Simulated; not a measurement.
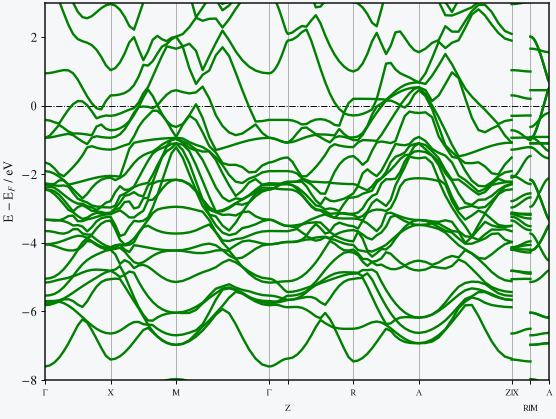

Band structure. Energies are counted from the Fermi level.

> Which Bravais lattice do the labels of the path belong to?

A primitive tetragonal lattice: the path Γ–X–M–Γ–Z–R–A–Z|X–R|M–A runs through the special points of its Brillouin zone.

System: BPd₂, space group P4/mmm (No. 123), 6 atoms in the cell; a = 2.76 Å, b = 2.76 Å, c = 9.60 Å, α = 90.00°, β = 90.00°, γ = 90.00°.

Level of theory: DFT PBE, scalar-relativistic, plane waves, PAW, no spin polarisation, 14×14×4 k mesh, 420 eV cutoff, Gaussian smearing of 0.1 eV.

> Is there a gap at the Fermi level?

A metal: 5 bands cross the Fermi level along this path.

> Which levels at Γ lie nearest to the Fermi level?

At Γ the nearest levels lie 0.41 eV below and 0.94 eV above the Fermi level.

> On which lines of the path do bands cross the Fermi level?

Bands cross the Fermi level on Γ–X, X–M, M–Γ, Z–R, R–A, A–Z and M–A, and not on Γ–Z and X–R.

The structure is an invented one, so it need not be a known or stable phase.

The PBE single point behind this (6 atoms in its input) took 92 s of wall time on one thread of Arm Neoverse V1, with a peak memory of 0.6 GiB. The command was `dft run input.yaml --threads 1 --pin off --max-ram 2560MiB --backend cpu --events-out ev --progress --plain --runs-dir out`. The host was shared, and the program was a development build.
